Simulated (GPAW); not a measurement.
# Optical spectrum of CaF2 (Fluorite), level by level

How far do the settings move the optical read-outs of CaF2 (Fluorite)?

Main program and level: GPAW 26.7.0; DFT, PBE, plane-wave PAW (GPAW data sets), scalar-relativistic, RPA, optical limit.

### 1. Starting point

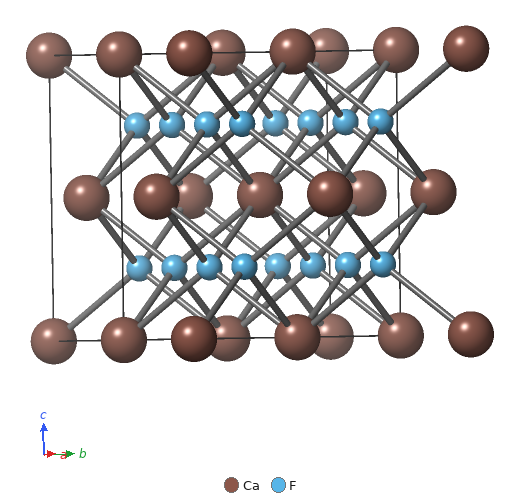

Start, viewed slightly off an axis; calcium brown, fluorine blue. 2×1×1 cells are drawn. This picture shows the conventional cell, with its axes. Some periodic images of atoms are drawn too.

Structure file:

```xyz
3
Lattice="0.0000 2.7310 2.7310 2.7310 0.0000 2.7310 2.7310 2.7310 0.0000" Properties=species:S:1:pos:R:3 pbc="T T T"
Ca    0.0000    0.0000    0.0000
F     4.0965    4.0965    4.0965
F     1.3655    1.3655    1.3655
```

### 2. Bands for the response

The response needs many more empty bands than the density does.

This step: DFT, PBE, plane-wave PAW (GPAW data sets), scalar-relativistic, bands at fixed density (GPAW 26.7.0).

nscf.py

```python
from ase.dft.bandgap import bandgap
from gpaw import GPAW, FermiDirac

calc = GPAW('gs.gpw').fixed_density(kpts={'size': (10, 10, 10), 'gamma': True}, nbands=43, convergence={'bands': 37},
                                    occupations=FermiDirac(0.001), txt='nscf.txt')
print('gap (eV)', bandgap(calc, output=None)[0])
print('direct gap (eV)', bandgap(calc, direct=True, output=None)[0])
print('top band over the Fermi level (eV)', min(calc.get_eigenvalues(kpt=k)[36] for k in range(len(calc.get_ibz_k_points()))) - calc.get_fermi_level())
calc.write('full.gpw', mode='all')
```

Started as:

```
OMP_NUM_THREADS=1 python nscf.py
```

Numbers of over 12 decimals in the logs are rounded to 6 here.

The program printed:

```text
Diagonalizing LCAO Hamiltonian
Converting LCAO to pw mode
convergence criteria:
- Maximum integral of absolute [eigenst]ate change: 4e-08 eV^2 / valence electron
maximum number of iterations: 150

SCF iterations
|iter     |      energy | eigst |  dens |
|iter:   1||             | +3.56 |       |
|iter:   2||             | +2.06 |       |
|iter:   3||             | +1.10 |       |
[...]
|iter:  10||             | -5.79 |       |
|iter:  11||             | -6.77 |       |
|iter:  12||             | -7.50c|       |
SCF steps: 12
  __  _  _
 | _ |_)|_||  |
 |__||  | ||/\| - 26.7.0

Versions:
  Python: 3.12.14
  ASE:    3.29.0
  Numpy:  2.5.5
  Scipy:  1.18.1
  Libxc:  7.0.0

Input parameters:
  mode=PW(ecut=550.0),
  convergence={'bands': 37},
  gpts=array([21, 21, 21]),
  kpts=MonkhorstPack(size=(10, 10, 10), gamma=True),
  maxiter=150,
  nbands=43,
  occupations=Occupations(name='fermi-dirac', width=0.001, fixmagmom=False),
  parallel={},
  xc=XC(name='PBE')

--- standard output ---
gap (eV) 7.277998
direct gap (eV) 7.538480
top band over the Fermi level (eV) 34.360297
```

Elapsed: 62 s, on 1 thread of Arm Neoverse V1, shared host; peak memory 0.19 GiB.

Numbers from this step:

```
gap on the k-mesh      : 7.278 eV
direct gap on the mesh : 7.538 eV
```

### 3. Dielectric function, RPA

Transitions between filled and empty bands, summed over the zone, give the optical response, so mesh, band count and broadening shape it.

The induced potential is part of this response.

This step: DFT, PBE, plane-wave PAW (GPAW data sets), scalar-relativistic, RPA, optical limit (GPAW 26.7.0).

df.py

```python
from gpaw.response.df import DielectricFunction

df = DielectricFunction('full.gpw', frequencies={'type': 'nonlinear', 'domega0': 0.03, 'omega2': 8},
                        ecut=70,
                        eta=0.12,
                        nbands=37,
                        txt='df.txt')
for direction in ['x']:
    df.get_dielectric_function(xc='RPA', direction=direction, filename=f'df_{direction}.csv')
```

Started as:

```
OMP_NUM_THREADS=1 python df.py
```

The program printed:

```text
Using integrator: PointIntegrator
NonLinearFrequencyDescriptor(from 0.000 to 77.231 eV, 516 points)
Nonperiodic BCs:  [False False False]
Using integrator: PointIntegrator
NonLinearFrequencyDescriptor(from 0.000 to 77.231 eV, 516 points)
Nonperiodic BCs:  [False False False]

Calculating chi0 body with:
    Ground state adapter containing:
    Number of spins: 1
    Number of kpoints: 1000
    Number of irreducible kpoints: 47
    Number of completely occupied states: 12
    Number of partially occupied states: 12

    Linear response parametrization:
    q_c: [0.0, 0.0, 0.0]
[...]
Calculating chi0 optical extensions with:
    Ground state adapter containing:
    Number of spins: 1
    Number of kpoints: 1000
    Number of irreducible kpoints: 47
    Number of completely occupied states: 12
    Number of partially occupied states: 12

    Linear response parametrization:
    Number of frequency points: 516
    Planewave cutoff: 70.0
    Number of bands: 37
    Number of planewaves: 59
    Broadening (eta): 0.12
Integrating chi0 head and wings.

Symmetries of q_c:
    Direct symmetries (Uq -> q): 48
    Indirect symmetries (TUq -> q): 0
In total 48 allowed symmetries.

47 groups of equivalent kpoints. 95.3% reduction.

Integral kind: spectral function wings
```

Elapsed: 11 s, on 1 thread; peak memory 0.28 GiB.

Numbers from this step:

```
electronic dielectric constant ε∞, mean over x, y and z (by symmetry where fewer were run) : 2.160
main peak of Im epsilon, first axis                                                        : 10.73 eV
```

Values under the direct gap are tails of Lorentzian lines. Im ε, E ∥ x against photon energy; read off at these points:

```csv
photon energy (eV),"Im ε, E ∥ x"
0.0,0
1.0,0.00171
2.0,0.00362
3.0,0.00596
4.0,0.00917
5.0,0.0141
6.0,0.0233
7.0,0.0482
8.0,0.349
9.0,0.742
10.0,3.69
10.7,4.18
11.0,3.25
12.0,2.06
13.0,0.718
```

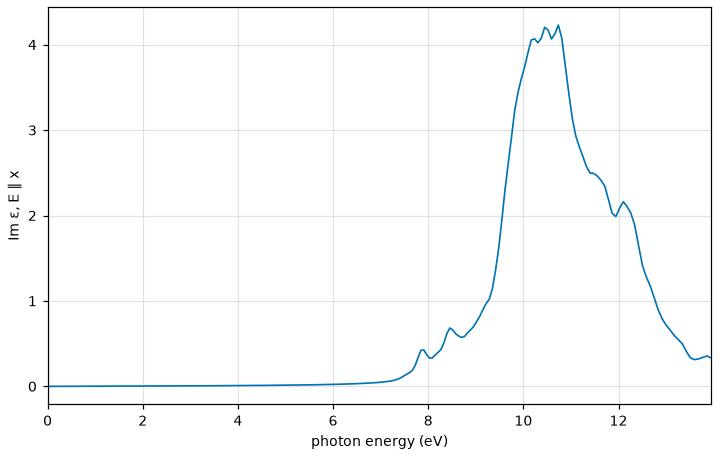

Im ε, E ∥ x against photon energy.

The Im ε, E ∥ x has its highest peak at 10.7 eV. 

### 4. Scissors of 2 eV

The gap is opened by hand; the transitions move up and the static response falls.

df.py: that of step 3 with these lines changed.

```diff
@@ -6,2 +6,3 @@
                         nbands=37,
+                        eshift=2,
                         txt='df.txt')
```

Started as:

```
OMP_NUM_THREADS=1 python df.py
```

The program printed:

```text
Using integrator: PointIntegrator
NonLinearFrequencyDescriptor(from 0.000 to 77.231 eV, 516 points)
Nonperiodic BCs:  [False False False]
Using integrator: PointIntegrator
NonLinearFrequencyDescriptor(from 0.000 to 77.231 eV, 516 points)
Nonperiodic BCs:  [False False False]

Calculating chi0 body with:
    Ground state adapter containing:
    Number of spins: 1
    Number of kpoints: 1000
    Number of irreducible kpoints: 47
    Number of completely occupied states: 12
    Number of partially occupied states: 12

    Linear response parametrization:
    q_c: [0.0, 0.0, 0.0]
[...]
Calculating chi0 optical extensions with:
    Ground state adapter containing:
    Number of spins: 1
    Number of kpoints: 1000
    Number of irreducible kpoints: 47
    Number of completely occupied states: 12
    Number of partially occupied states: 12

    Linear response parametrization:
    Number of frequency points: 516
    Planewave cutoff: 70.0
    Number of bands: 37
    Number of planewaves: 59
    Broadening (eta): 0.12
Integrating chi0 head and wings.

Symmetries of q_c:
    Direct symmetries (Uq -> q): 48
    Indirect symmetries (TUq -> q): 0
In total 48 allowed symmetries.

47 groups of equivalent kpoints. 95.3% reduction.

Integral kind: spectral function wings
```

It took 11 s on 1 thread; peak memory 0.28 GiB.

Read-outs, printed or worked out from the files:

| Quantity | Value |
| --- | --- |
| electronic dielectric constant ε∞, mean over x, y and z (by symmetry where fewer were run) | 2.019 |
| main peak of Im epsilon, first axis | 12.48 eV |

The Im ε has structure finer than the step of the table below, so its rows give means over 1 eV, whole bins alone (the curve runs from 0 to 14.0 eV). Peaks (eV: height): base run 10.7: 4.23; scissors of 2 eV 12.5: 4.21.

The runs together. Im ε against photon energy; means over each step:

| photon energy (eV) | base run | scissors of 2 eV |
| --- | --- | --- |
| 1 | 0.00172 | 0.00105 |
| 2 | 0.00364 | 0.00217 |
| 3 | 0.00600 | 0.00346 |
| 4 | 0.00924 | 0.00506 |
| 5 | 0.0143 | 0.00718 |
| 6 | 0.0238 | 0.0102 |
| 7 | 0.0563 | 0.0152 |
| 8 | 0.374 | 0.0245 |
| 9 | 0.852 | 0.0572 |
| 10 | 3.43 | 0.375 |
| 11 | 3.34 | 0.854 |
| 12 | 2.09 | 3.43 |
| 13 | 0.793 | 3.35 |

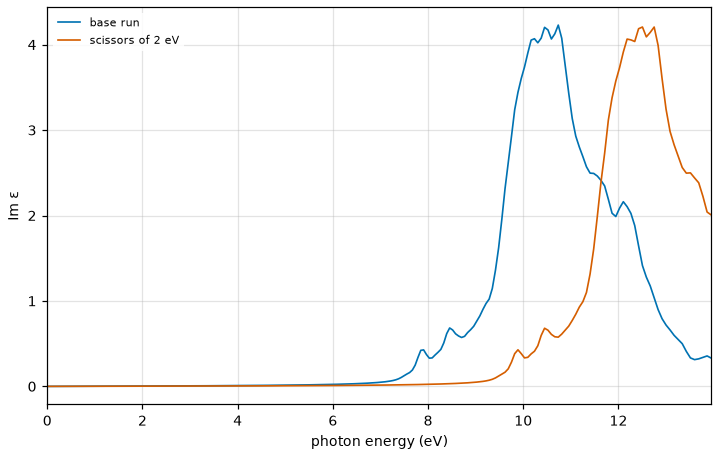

Im ε, plotted against photon energy.

ε∞ goes from 2.16 to 2.02 and the main peak goes from 10.7 to 12.5 eV, at about the same cost with the bands' step included (this step alone took 11 s, against 11 s).

### 5. Scissors of 3 eV

A scissors shift moves all empty bands up rigidly, as a cheap stand-in for the quasiparticle correction.

df.py: that of step 4 with these lines changed.

```diff
@@ -6,3 +6,3 @@
                         nbands=37,
-                        eshift=2,
+                        eshift=3,
                         txt='df.txt')
```

Started as:

```
OMP_NUM_THREADS=1 python df.py
```

The program printed:

```text
Using integrator: PointIntegrator
NonLinearFrequencyDescriptor(from 0.000 to 77.231 eV, 516 points)
Nonperiodic BCs:  [False False False]
Using integrator: PointIntegrator
NonLinearFrequencyDescriptor(from 0.000 to 77.231 eV, 516 points)
Nonperiodic BCs:  [False False False]

Calculating chi0 body with:
    Ground state adapter containing:
    Number of spins: 1
    Number of kpoints: 1000
    Number of irreducible kpoints: 47
    Number of completely occupied states: 12
    Number of partially occupied states: 12

    Linear response parametrization:
    q_c: [0.0, 0.0, 0.0]
[...]
Calculating chi0 optical extensions with:
    Ground state adapter containing:
    Number of spins: 1
    Number of kpoints: 1000
    Number of irreducible kpoints: 47
    Number of completely occupied states: 12
    Number of partially occupied states: 12

    Linear response parametrization:
    Number of frequency points: 516
    Planewave cutoff: 70.0
    Number of bands: 37
    Number of planewaves: 59
    Broadening (eta): 0.12
Integrating chi0 head and wings.

Symmetries of q_c:
    Direct symmetries (Uq -> q): 48
    Indirect symmetries (TUq -> q): 0
In total 48 allowed symmetries.

47 groups of equivalent kpoints. 95.3% reduction.

Integral kind: spectral function wings
```

Wall time 11 s (1 thread); peak memory 0.28 GiB.

Numbers from this step:

```
electronic dielectric constant ε∞, mean over x, y and z (by symmetry where fewer were run) : 1.963
```

The Im ε has structure finer than the step of the table below, so its rows give means over 1 eV, whole bins alone (the curve runs from 0 to 14.0 eV). Peaks (eV: height): base run 10.7: 4.23; scissors of 3 eV 13.7: 4.19.

The runs together. The Im ε by photon energy; means over each step:

| photon energy (eV) | base run | scissors of 3 eV |
| --- | --- | --- |
| 1 | 0.00172 | 8.4e-4 |
| 2 | 0.00364 | 0.00174 |
| 3 | 0.00600 | 0.00274 |
| 4 | 0.00924 | 0.00395 |
| 5 | 0.0143 | 0.00547 |
| 6 | 0.0238 | 0.00754 |
| 7 | 0.0563 | 0.0106 |
| 8 | 0.374 | 0.0154 |
| 9 | 0.852 | 0.0248 |
| 10 | 3.43 | 0.0575 |
| 11 | 3.34 | 0.374 |
| 12 | 2.09 | 0.855 |
| 13 | 0.793 | 3.44 |

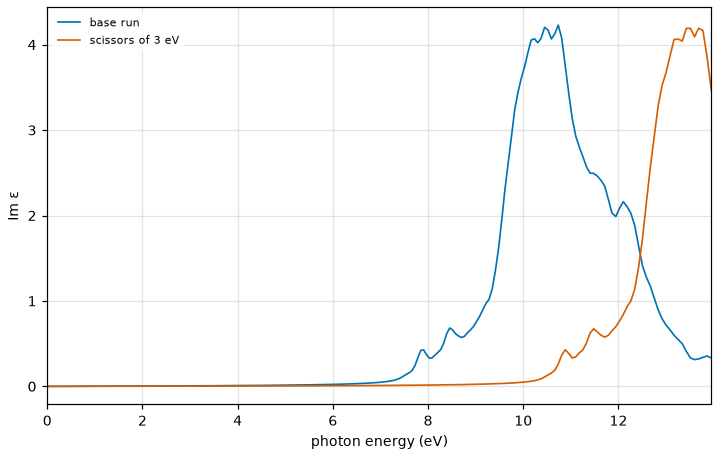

Im ε, plotted against photon energy.

ε∞ goes from 2.16 to 1.96, at about the same cost with the bands' step included (this step alone took 11 s, against 11 s).

### 6. ALDA kernel

The adiabatic LDA kernel adds short-range exchange and correlation to the response; in crystals it binds no excitons.

This step: DFT, PBE, plane-wave PAW (GPAW data sets), scalar-relativistic, linear-response TDDFT with the ALDA kernel, optical limit (GPAW 26.7.0).

df.py

```python
from gpaw.response.df import DielectricFunction

df = DielectricFunction('full.gpw', frequencies={'type': 'nonlinear', 'domega0': 0.03, 'omega2': 8},
                        ecut=70,
                        eta=0.12,
                        nbands=37,
                        txt='df.txt')
for direction in ['x']:
    df.get_dielectric_function(xc='ALDA', direction=direction, filename=f'df_{direction}.csv')
```

Started as:

```
OMP_NUM_THREADS=1 python df.py
```

The program printed:

```text
Using integrator: PointIntegrator
NonLinearFrequencyDescriptor(from 0.000 to 77.231 eV, 516 points)
Nonperiodic BCs:  [False False False]
Using integrator: PointIntegrator
NonLinearFrequencyDescriptor(from 0.000 to 77.231 eV, 516 points)
Nonperiodic BCs:  [False False False]

Calculating chi0 body with:
    Ground state adapter containing:
    Number of spins: 1
    Number of kpoints: 1000
    Number of irreducible kpoints: 47
    Number of completely occupied states: 12
    Number of partially occupied states: 12

    Linear response parametrization:
    q_c: [0.0, 0.0, 0.0]
[...]
Calculating chi0 optical extensions with:
    Ground state adapter containing:
    Number of spins: 1
    Number of kpoints: 1000
    Number of irreducible kpoints: 47
    Number of completely occupied states: 12
    Number of partially occupied states: 12

    Linear response parametrization:
    Number of frequency points: 516
    Planewave cutoff: 70.0
    Number of bands: 37
    Number of planewaves: 59
    Broadening (eta): 0.12
Integrating chi0 head and wings.

Symmetries of q_c:
    Direct symmetries (Uq -> q): 48
    Indirect symmetries (TUq -> q): 0
In total 48 allowed symmetries.

47 groups of equivalent kpoints. 95.3% reduction.

Integral kind: spectral function wings
```

The job ended after 13 s (1 thread; peak memory 0.55 GiB).

This step gave:

```
electronic dielectric constant ε∞, mean over x, y and z (by symmetry where fewer were run) : 2.242
main peak of Im epsilon, first axis                                                        : 10.45 eV
```

The runs together. The Im ε by photon energy; read off at these points:

```csv
photon energy (eV),base run,ALDA kernel
0.0,0,0
1.0,0.00171,0.00187
2.0,0.00362,0.00396
3.0,0.00596,0.00653
4.0,0.00917,0.0101
5.0,0.0141,0.0156
6.0,0.0233,0.0257
7.0,0.0482,0.0539
8.0,0.349,0.396
9.0,0.742,0.876
10.0,3.69,4.18
10.4,4.12,4.67
10.7,4.18,4.53
11.0,3.25,3.35
12.0,2.06,2.08
13.0,0.718,0.675
```

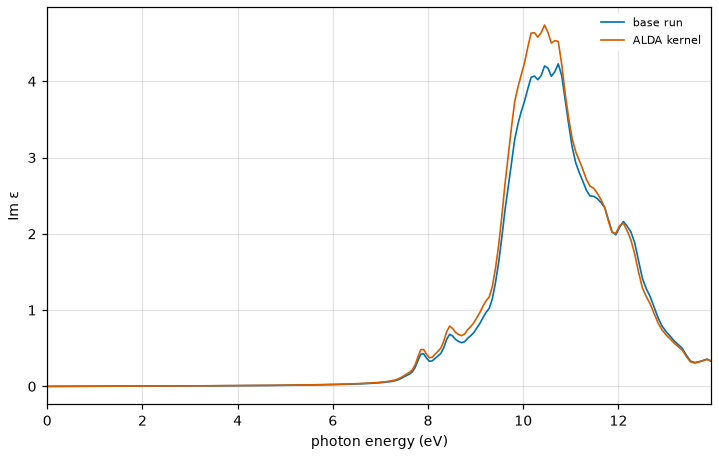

Im ε against photon energy.

ε∞ goes from 2.16 to 2.24 and the main peak goes from 10.7 to 10.4 eV, at about the same cost with the bands' step included (this step alone took 13 s, against 11 s).

The Im ε (base run) has its highest peak at 10.7 eV. 

### 7. ALDA kernel with scissors of 0.5 eV

df.py: that of step 6 with these lines changed.

```diff
@@ -6,2 +6,3 @@
                         nbands=37,
+                        eshift=0.5,
                         txt='df.txt')
```

Started as:

```
OMP_NUM_THREADS=1 python df.py
```

The program printed:

```text
Using integrator: PointIntegrator
NonLinearFrequencyDescriptor(from 0.000 to 77.231 eV, 516 points)
Nonperiodic BCs:  [False False False]
Using integrator: PointIntegrator
NonLinearFrequencyDescriptor(from 0.000 to 77.231 eV, 516 points)
Nonperiodic BCs:  [False False False]

Calculating chi0 body with:
    Ground state adapter containing:
    Number of spins: 1
    Number of kpoints: 1000
    Number of irreducible kpoints: 47
    Number of completely occupied states: 12
    Number of partially occupied states: 12

    Linear response parametrization:
    q_c: [0.0, 0.0, 0.0]
[...]
Calculating chi0 optical extensions with:
    Ground state adapter containing:
    Number of spins: 1
    Number of kpoints: 1000
    Number of irreducible kpoints: 47
    Number of completely occupied states: 12
    Number of partially occupied states: 12

    Linear response parametrization:
    Number of frequency points: 516
    Planewave cutoff: 70.0
    Number of bands: 37
    Number of planewaves: 59
    Broadening (eta): 0.12
Integrating chi0 head and wings.

Symmetries of q_c:
    Direct symmetries (Uq -> q): 48
    Indirect symmetries (TUq -> q): 0
In total 48 allowed symmetries.

47 groups of equivalent kpoints. 95.3% reduction.

Integral kind: spectral function wings
```

Wall time 13 s (1 thread); peak memory 0.55 GiB.

Read-outs, printed or worked out from the files:

| Item | Value |
| --- | --- |
| electronic dielectric constant ε∞, mean over x, y and z (by symmetry where fewer were run) | 2.199 |
| main peak of Im epsilon, first axis | 10.95 eV |

(Part 1 of 2 ends here.)

[Machine, clock and banner lines and Python warnings are left out of the logs.]

[Logs are printed without paths, hosts, clocks, repeated set-up lines and the standing remarks that a program may print on its own settings, such as how far it seeks lower states.]

[Hosts, paths, dates, database ids (printed as entryN), source tags and the programs' standing remarks are cut or masked in the printed files.]
